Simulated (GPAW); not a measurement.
# Cost against accuracy in the optics of BaO

Settings are changed, step by step, from a base run on BaO. The cell comes from an older database entry, whose edges can differ from later determinations, mostly by under a per cent.

Calculated with GPAW 26.7.0; DFT, LDA, plane-wave PAW (GPAW data sets), scalar-relativistic, RPA, optical limit.

The database entry behind the starting cell differs from later determinations by our own check (about 0.7 % short), so it need not match the best structure at ambient conditions.

## 1. The structure

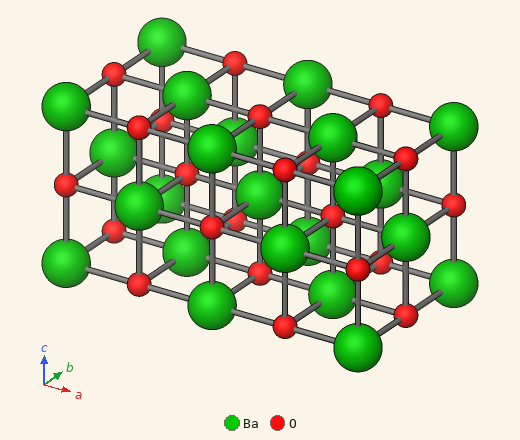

Start, viewed from a free direction; barium green, oxygen red. 2×1×1 cells are drawn. This picture shows the conventional cell, with its axes. Some periodic images of atoms are drawn too.

## 2. Ground state

First the ground state: is it a metal or has it a gap?

This step: DFT, LDA, plane-wave PAW (GPAW data sets), scalar-relativistic, ground state (GPAW 26.7.0).

Input file gs.py:

```python
from ase import Atoms
from ase.dft.bandgap import bandgap
from gpaw import GPAW, PW, FermiDirac

atoms = Atoms(['Ba', 'O'],
              cell=[[0.000000000000, 2.750000000000, 2.750000000000],
                    [2.750000000000, 0.000000000000, 2.750000000000],
                    [2.750000000000, 2.750000000000, 0.000000000000]],
              scaled_positions=[[0.000000000000, 0.000000000000, 0.000000000000],
                                [0.500000000000, 0.500000000000, 0.500000000000]],
              pbc=[True, True, True])
atoms.calc = GPAW(mode=PW(500), xc='LDA', kpts={'size': (7, 7, 7), 'gamma': True},
                  occupations=FermiDirac(0.05), maxiter=150, txt='gs.txt')
print('energy (eV)', atoms.get_potential_energy())
print('Fermi level (eV)', atoms.calc.get_fermi_level())
print('valence electrons', atoms.calc.get_number_of_electrons())
print('gap (eV)', bandgap(atoms.calc, output=None)[0])
print('direct gap (eV)', bandgap(atoms.calc, direct=True, output=None)[0])
atoms.calc.write('gs.gpw')
```

The run is started by

```console
$ OMP_NUM_THREADS=1 python gs.py
```

Numbers of over 12 decimals in the logs are rounded to 6 here.

What it wrote:

```text
__  _  _
 | _ |_)|_||  |
 |__||  | ||/\| - 26.7.0

Versions:
  Python: 3.12.14
  ASE:    3.29.0
  Numpy:  2.5.5
  Scipy:  1.18.1
  Libxc:  7.0.0

Input parameters:
  mode=PW(ecut=500.0),
  kpts=MonkhorstPack(size=(7, 7, 7), gamma=True),
  maxiter=150,
  occupations=Occupations(name='fermi-dirac', width=0.05, fixmagmom=False),
  xc=XC(name='LDA')

Diagonalizing LCAO Hamiltonian
Converting LCAO to pw mode

[...]
|          7 |         6.544 |     2.000 |
|          8 |        10.397 |     0.000 |

Gap: 1.931 eV
Transition (v -> c):
  (s=0, k=15, n=7, [0.43, 0.43, -0.14]) -> (s=0, k=16, n=8, [0.43, 0.43, 0.00])
Direct/indirect transitions are different
Direct gap: 2.100 eV
Transition at: (s=0, k=16, n=7, [0.43, 0.43, 0.00])

--- standard output ---
energy (eV) -12.914611
Fermi level (eV) 7.924184
valence electrons 16.0
gap (eV) 1.931130
direct gap (eV) 2.100477
[key lines of the parts left out:]
Converged in 11 steps
Free energy:     -12.914611
dipole moment: (-33.197663, -33.197663, -33.197663)  # |e|*Ang
```

Wall time 5 s (1 thread of Arm Neoverse V2, shared host); peak memory 0.13 GiB.

This step gave:

```
energy                 : -12.91 eV
Fermi energy           : 7.924 eV
gap on the k-mesh      : 1.931 eV
direct gap on the mesh : 2.100 eV
electrons              : 16
```

There is a gap, 1.93 eV on this mesh (points off the mesh can give less), so no carriers' term is needed.

## 3. Bands for the response

The response needs many more empty bands than the density does.

This step: DFT, LDA, plane-wave PAW (GPAW data sets), scalar-relativistic, bands at fixed density (GPAW 26.7.0).

Input file nscf.py:

```python
from ase.dft.bandgap import bandgap
from gpaw import GPAW, FermiDirac

calc = GPAW('gs.gpw').fixed_density(kpts={'size': (16, 16, 16), 'gamma': True}, nbands=36, convergence={'bands': 30},
                                    occupations=FermiDirac(0.001), txt='nscf.txt')
print('gap (eV)', bandgap(calc, output=None)[0])
print('direct gap (eV)', bandgap(calc, direct=True, output=None)[0])
print('top band over the Fermi level (eV)', min(calc.get_eigenvalues(kpt=k)[29] for k in range(len(calc.get_ibz_k_points()))) - calc.get_fermi_level())
calc.write('full.gpw', mode='all')
```

The run is started by

```console
$ OMP_NUM_THREADS=1 python nscf.py
```

What it wrote:

```text
Diagonalizing LCAO Hamiltonian
Converting LCAO to pw mode
convergence criteria:
- Maximum integral of absolute [eigenst]ate change: 4e-08 eV^2 / valence electron
maximum number of iterations: 150

SCF iterations
|iter     |      energy | eigst |  dens |
|iter:   1||             | +3.43 |       |
|iter:   2||             | +1.92 |       |
|iter:   3||             | +0.21 |       |
[...]
|iter:   9||             | -6.25 |       |
|iter:  10||             | -6.90 |       |
|iter:  11||             | -7.57c|       |
SCF steps: 11
  __  _  _
 | _ |_)|_||  |
 |__||  | ||/\| - 26.7.0

Versions:
  Python: 3.12.14
  ASE:    3.29.0
  Numpy:  2.5.5
  Scipy:  1.18.1
  Libxc:  7.0.0

Input parameters:
  mode=PW(ecut=500.0),
  convergence={'bands': 30},
  gpts=array([21, 21, 21]),
  kpts=MonkhorstPack(size=(16, 16, 16), gamma=True),
  maxiter=150,
  nbands=36,
  occupations=Occupations(name='fermi-dirac', width=0.001, fixmagmom=False),
  parallel={},
  xc=XC(name='LDA')

--- standard output ---
gap (eV) 1.777239
direct gap (eV) 1.777239
top band over the Fermi level (eV) 27.065359
```

It took 1.7 min on 1 thread; peak memory 0.26 GiB.

Read-outs, printed or worked out from the files:

| Item | Value |
| --- | --- |
| gap on the k-mesh | 1.777 eV |
| direct gap on the mesh | 1.777 eV |

## 4. Dielectric function, RPA

Transitions between filled and empty bands, summed over the zone, give the optical response, so mesh, band count and broadening shape it.

The induced potential is part of this response.

This step: DFT, LDA, plane-wave PAW (GPAW data sets), scalar-relativistic, RPA, optical limit (GPAW 26.7.0).

Input file df.py:

```python
from gpaw.response.df import DielectricFunction

df = DielectricFunction('full.gpw', frequencies={'type': 'nonlinear', 'domega0': 0.03, 'omega2': 8},
                        ecut=80,
                        eta=0.1,
                        nbands=30,
                        txt='df.txt')
for direction in ['x']:
    df.get_dielectric_function(xc='RPA', direction=direction, filename=f'df_{direction}.csv')
```

The run is started by

```console
$ OMP_NUM_THREADS=1 python df.py
```

What it wrote:

```text
Using integrator: PointIntegrator
NonLinearFrequencyDescriptor(from 0.000 to 59.487 eV, 487 points)
Nonperiodic BCs:  [False False False]
Using integrator: PointIntegrator
NonLinearFrequencyDescriptor(from 0.000 to 59.487 eV, 487 points)
Nonperiodic BCs:  [False False False]

Calculating chi0 body with:
    Ground state adapter containing:
    Number of spins: 1
    Number of kpoints: 4096
    Number of irreducible kpoints: 145
    Number of completely occupied states: 8
    Number of partially occupied states: 8

    Linear response parametrization:
    q_c: [0.0, 0.0, 0.0]
[...]
Calculating chi0 optical extensions with:
    Ground state adapter containing:
    Number of spins: 1
    Number of kpoints: 4096
    Number of irreducible kpoints: 145
    Number of completely occupied states: 8
    Number of partially occupied states: 8

    Linear response parametrization:
    Number of frequency points: 487
    Planewave cutoff: 80.0
    Number of bands: 30
    Number of planewaves: 65
    Broadening (eta): 0.1
Integrating chi0 head and wings.

Symmetries of q_c:
    Direct symmetries (Uq -> q): 48
    Indirect symmetries (TUq -> q): 0
In total 48 allowed symmetries.

145 groups of equivalent kpoints. 96.4599609375% reduction.

Integral kind: spectral function wings
```

Elapsed: 15 s, on 1 thread; peak memory 0.32 GiB.

Read-outs, printed or worked out from the files:

```
electronic dielectric constant ε∞, mean over x, y and z (by symmetry where fewer were run) : 4.185
main peak of Im epsilon, first axis                                                        : 7.700 eV
```

The Im ε, E ∥ x has structure finer than the step of the table below, so its rows give means over 1 eV, whole bins alone (the curve runs from 0 to 25.0 eV). Peaks (eV: height): 6.4: 4.55, 7.7: 6.00, 21.8: 2.96.

Values under the direct gap are tails of Lorentzian lines. Table of Im ε, E ∥ x by photon energy; means over each step:

| photon energy (eV) | Im ε, E ∥ x |
| --- | --- |
| 1 | 0.0257 |
| 2 | 0.371 |
| 3 | 0.899 |
| 4 | 1.25 |
| 5 | 2.02 |
| 6 | 3.38 |
| 7 | 4.26 |
| 8 | 5.10 |
| 9 | 3.62 |
| 10 | 2.15 |
| 11 | 1.000 |
| 12 | 1.25 |
| 13 | 1.33 |
| 14 | 1.25 |
| 15 | 1.52 |
| 16 | 1.42 |
| 17 | 1.42 |
| 18 | 1.25 |
| 19 | 1.46 |
| 20 | 1.36 |
| 21 | 1.75 |
| 22 | 2.54 |
| 23 | 1.39 |
| 24 | 0.974 |

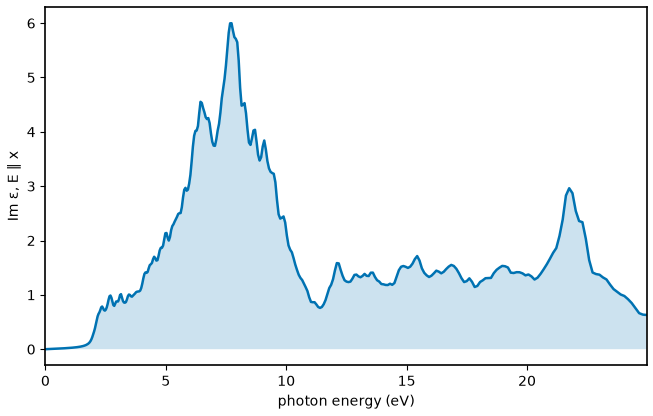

Im ε, E ∥ x against photon energy.

## 5. Bootstrap kernel with scissors of 1.5 eV

The bootstrap kernel takes its long-range strength from the dielectric function itself, with no typed parameter.

This step: DFT, LDA, plane-wave PAW (GPAW data sets), scalar-relativistic, linear-response TDDFT with the bootstrap kernel, optical limit (GPAW 26.7.0).

df.py: that of step 4 with these lines changed.

```diff
@@ -6,4 +6,5 @@
                         nbands=30,
+                        eshift=1.5,
                         txt='df.txt')
 for direction in ['x']:
-    df.get_dielectric_function(xc='RPA', direction=direction, filename=f'df_{direction}.csv')
+    df.get_dielectric_function(xc='Bootstrap', direction=direction, filename=f'df_{direction}.csv')
```

The run is started by

```console
$ OMP_NUM_THREADS=1 python df.py
```

What it wrote:

```text
Using integrator: PointIntegrator
NonLinearFrequencyDescriptor(from 0.000 to 59.487 eV, 487 points)
Nonperiodic BCs:  [False False False]
Using integrator: PointIntegrator
NonLinearFrequencyDescriptor(from 0.000 to 59.487 eV, 487 points)
Nonperiodic BCs:  [False False False]

Calculating chi0 body with:
    Ground state adapter containing:
    Number of spins: 1
    Number of kpoints: 4096
    Number of irreducible kpoints: 145
    Number of completely occupied states: 8
    Number of partially occupied states: 8

    Linear response parametrization:
    q_c: [0.0, 0.0, 0.0]
[...]
Calculating chi0 optical extensions with:
    Ground state adapter containing:
    Number of spins: 1
    Number of kpoints: 4096
    Number of irreducible kpoints: 145
    Number of completely occupied states: 8
    Number of partially occupied states: 8

    Linear response parametrization:
    Number of frequency points: 487
    Planewave cutoff: 80.0
    Number of bands: 30
    Number of planewaves: 65
    Broadening (eta): 0.1
Integrating chi0 head and wings.

Symmetries of q_c:
    Direct symmetries (Uq -> q): 48
    Indirect symmetries (TUq -> q): 0
In total 48 allowed symmetries.

145 groups of equivalent kpoints. 96.4599609375% reduction.

Integral kind: spectral function wings
```

Wall time 15 s (1 thread); peak memory 0.32 GiB.

Read-outs, printed or worked out from the files:

- electronic dielectric constant ε∞, mean over x, y and z (by symmetry where fewer were run): 4.358
- main peak of Im epsilon, first axis: 7.652 eV

The Im ε has structure finer than the step of the table below, so its rows give means over 1 eV, whole bins alone (the curve runs from 0 to 25.0 eV). Peaks (eV: height): base run 6.4: 4.55, 7.7: 6.00, 21.8: 2.96; bootstrap kernel with scissors of 1.5 eV 7.7: 6.88, 9.0: 6.57, 23.2: 2.85.

The runs together. The Im ε by photon energy; means over each step:

| photon energy (eV) | base run | bootstrap kernel with scissors of 1.5 eV |
| --- | --- | --- |
| 1 | 0.0257 | 0.0136 |
| 2 | 0.371 | 0.0353 |
| 3 | 0.899 | 0.154 |
| 4 | 1.25 | 1.41 |
| 5 | 2.02 | 1.86 |
| 6 | 3.38 | 3.22 |
| 7 | 4.26 | 4.82 |
| 8 | 5.10 | 6.08 |
| 9 | 3.62 | 5.79 |
| 10 | 2.15 | 3.47 |
| 11 | 1.000 | 2.41 |
| 12 | 1.25 | 1.21 |
| 13 | 1.33 | 0.944 |
| 14 | 1.25 | 1.38 |
| 15 | 1.52 | 1.36 |
| 16 | 1.42 | 1.42 |
| 17 | 1.42 | 1.56 |
| 18 | 1.25 | 1.49 |
| 19 | 1.46 | 1.30 |
| 20 | 1.36 | 1.43 |
| 21 | 1.75 | 1.45 |
| 22 | 2.54 | 1.51 |
| 23 | 1.39 | 2.36 |
| 24 | 0.974 | 1.48 |

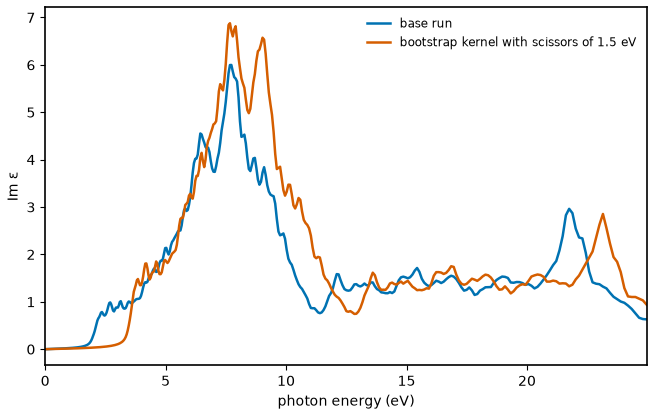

Im ε against photon energy.

ε∞ goes from 4.18 to 4.36 and the main peak goes from 7.70 to 7.65 eV, at about the same cost with the bands' step included (this step alone took 15 s, against 15 s). Kernel and scissors change together here, so their effects are mixed.

## 6. One more variant

In this try the input is made faulty on purpose, to show what that does.

This step: DFT, LDA, plane-wave PAW (GPAW data sets), scalar-relativistic, RPA, optical limit (GPAW 26.7.0).

Input file df.py:

```python
from gpaw.response.df import DielectricFunction

df = DielectricFunction('full.gpw', frequencies={'type': 'nonlinear', 'domega0': 0.03, 'omega2': 8},
                        ecut=80,
                        eta=0.1,
                        nbands=30,
                        txt='df.txt')
for direction in ['w']:
    df.get_dielectric_function(xc='RPA', direction=direction, filename=f'df_{direction}.csv')
```

The run is started by

```console
$ OMP_NUM_THREADS=1 python df.py
```

What it wrote:

```text
Using integrator: PointIntegrator
NonLinearFrequencyDescriptor(from 0.000 to 59.487 eV, 487 points)
Nonperiodic BCs:  [False False False]
Using integrator: PointIntegrator
NonLinearFrequencyDescriptor(from 0.000 to 59.487 eV, 487 points)
Nonperiodic BCs:  [False False False]

Calculating chi0 body with:
    Ground state adapter containing:
    Number of spins: 1
    Number of kpoints: 4096
    Number of irreducible kpoints: 145
    Number of completely occupied states: 8
    Number of partially occupied states: 8

    Linear response parametrization:
    q_c: [0.0, 0.0, 0.0]
    Number of frequency points: 487
    Planewave cutoff: 80.0
    Number of bands: 30
    Number of planewaves: 65
    Broadening (eta): 0.1

Integrating chi0 body.

Symmetries of q_c:
    Direct symmetries (Uq -> q): 48
    Indirect symmetries (TUq -> q): 0
In total 48 allowed symmetries.

145 groups of equivalent kpoints. 96.4599609375% reduction.

Integral kind: spectral function

Calculating chi0 optical extensions with:
    Ground state adapter containing:
    Number of spins: 1
    Number of kpoints: 4096
    Number of irreducible kpoints: 145
    Number of completely occupied states: 8
    Number of partially occupied states: 8

    Linear response parametrization:
    Number of frequency points: 487
    Planewave cutoff: 80.0
    Number of bands: 30
    Number of planewaves: 65
    Broadening (eta): 0.1
Integrating chi0 head and wings.

Symmetries of q_c:
    Direct symmetries (Uq -> q): 48
    Indirect symmetries (TUq -> q): 0
In total 48 allowed symmetries.

145 groups of equivalent kpoints. 96.4599609375% reduction.

Integral kind: spectral function wings

--- standard output ---
[traceback left out]
KeyError: 'w'
```

It took 15 s on 1 thread; peak memory 0.32 GiB.

The run ended with an error.

The fault put into the input: a direction that is no axis.

The cure is to go back to the base run's input.

## 7. Broadening, 0.5 eV

The broadening is typed; it stands in for lifetimes and for the finite mesh, and it sets peak heights.

Input file df.py:

```python
from gpaw.response.df import DielectricFunction

df = DielectricFunction('full.gpw', frequencies={'type': 'nonlinear', 'domega0': 0.03, 'omega2': 8},
                        ecut=80,
                        eta=0.5,
                        nbands=30,
                        txt='df.txt')
for direction in ['x']:
    df.get_dielectric_function(xc='RPA', direction=direction, filename=f'df_{direction}.csv')
```

The run is started by

```console
$ OMP_NUM_THREADS=1 python df.py
```

What it wrote:

```text
Using integrator: PointIntegrator
NonLinearFrequencyDescriptor(from 0.000 to 59.487 eV, 487 points)
Nonperiodic BCs:  [False False False]
Using integrator: PointIntegrator
NonLinearFrequencyDescriptor(from 0.000 to 59.487 eV, 487 points)
Nonperiodic BCs:  [False False False]

Calculating chi0 body with:
    Ground state adapter containing:
    Number of spins: 1
    Number of kpoints: 4096
    Number of irreducible kpoints: 145
    Number of completely occupied states: 8
    Number of partially occupied states: 8

    Linear response parametrization:
    q_c: [0.0, 0.0, 0.0]
[...]
Calculating chi0 optical extensions with:
    Ground state adapter containing:
    Number of spins: 1
    Number of kpoints: 4096
    Number of irreducible kpoints: 145
    Number of completely occupied states: 8
    Number of partially occupied states: 8

    Linear response parametrization:
    Number of frequency points: 487
    Planewave cutoff: 80.0
    Number of bands: 30
    Number of planewaves: 65
    Broadening (eta): 0.5
Integrating chi0 head and wings.

Symmetries of q_c:
    Direct symmetries (Uq -> q): 48
    Indirect symmetries (TUq -> q): 0
In total 48 allowed symmetries.

145 groups of equivalent kpoints. 96.4599609375% reduction.

Integral kind: spectral function wings
```

Elapsed: 15 s, on 1 thread; peak memory 0.32 GiB.

Numbers from this step:

| Property | Result |
| --- | --- |
| electronic dielectric constant ε∞, mean over x, y and z (by symmetry where fewer were run) | 4.162 |
| main peak of Im epsilon, first axis | 7.745 eV |

The Im ε has structure finer than the step of the table below, so its rows give means over 1 eV, whole bins alone (the curve runs from 0 to 25.0 eV). Peaks (eV: height): base run 6.4: 4.55, 7.7: 6.00, 21.8: 2.96; broadening, 0.5 eV 7.7: 4.41, 21.8: 2.12.

The runs together. The Im ε by photon energy; means over each step:

| photon energy (eV) | base run | broadening, 0.5 eV |
| --- | --- | --- |
| 1 | 0.0257 | 0.116 |
| 2 | 0.371 | 0.447 |
| 3 | 0.899 | 0.892 |
| 4 | 1.25 | 1.32 |
| 5 | 2.02 | 2.03 |
| 6 | 3.38 | 3.06 |
| 7 | 4.26 | 3.89 |
| 8 | 5.10 | 4.19 |
| 9 | 3.62 | 3.29 |
| 10 | 2.15 | 2.20 |
| 11 | 1.000 | 1.35 |
| 12 | 1.25 | 1.30 |
| 13 | 1.33 | 1.34 |
| 14 | 1.25 | 1.32 |
| 15 | 1.52 | 1.43 |
| 16 | 1.42 | 1.42 |
| 17 | 1.42 | 1.38 |
| 18 | 1.25 | 1.31 |
| 19 | 1.46 | 1.40 |
| 20 | 1.36 | 1.42 |
| 21 | 1.75 | 1.72 |
| 22 | 2.54 | 2.01 |
| 23 | 1.39 | 1.42 |
| 24 | 0.974 | 1.01 |

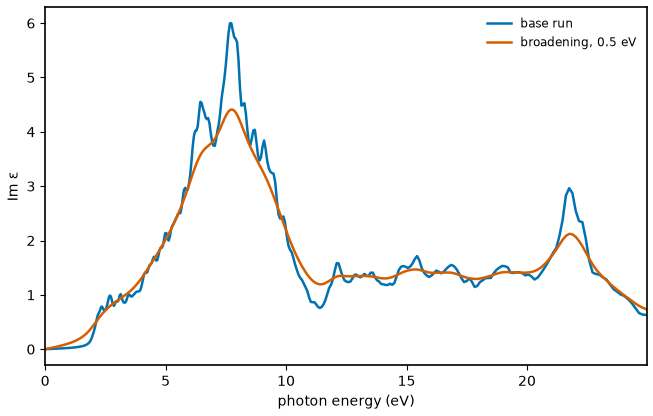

Im ε, plotted against photon energy.

ε∞ goes from 4.18 to 4.16 and the main peak goes from 7.70 to 7.74 eV, at about the same cost with the bands' step included (this step alone took 15 s, against 15 s).

(Continued in part 2 of 2.)

[Machine, clock and banner lines and Python warnings are left out of the logs.]

[Logs are printed without paths, hosts, clocks, repeated set-up lines and the standing remarks that a program may print on its own settings, such as how far it seeks lower states.]

[Hosts, paths, dates, database ids (printed as entryN), source tags and the programs' standing remarks are cut or masked in the printed files.]
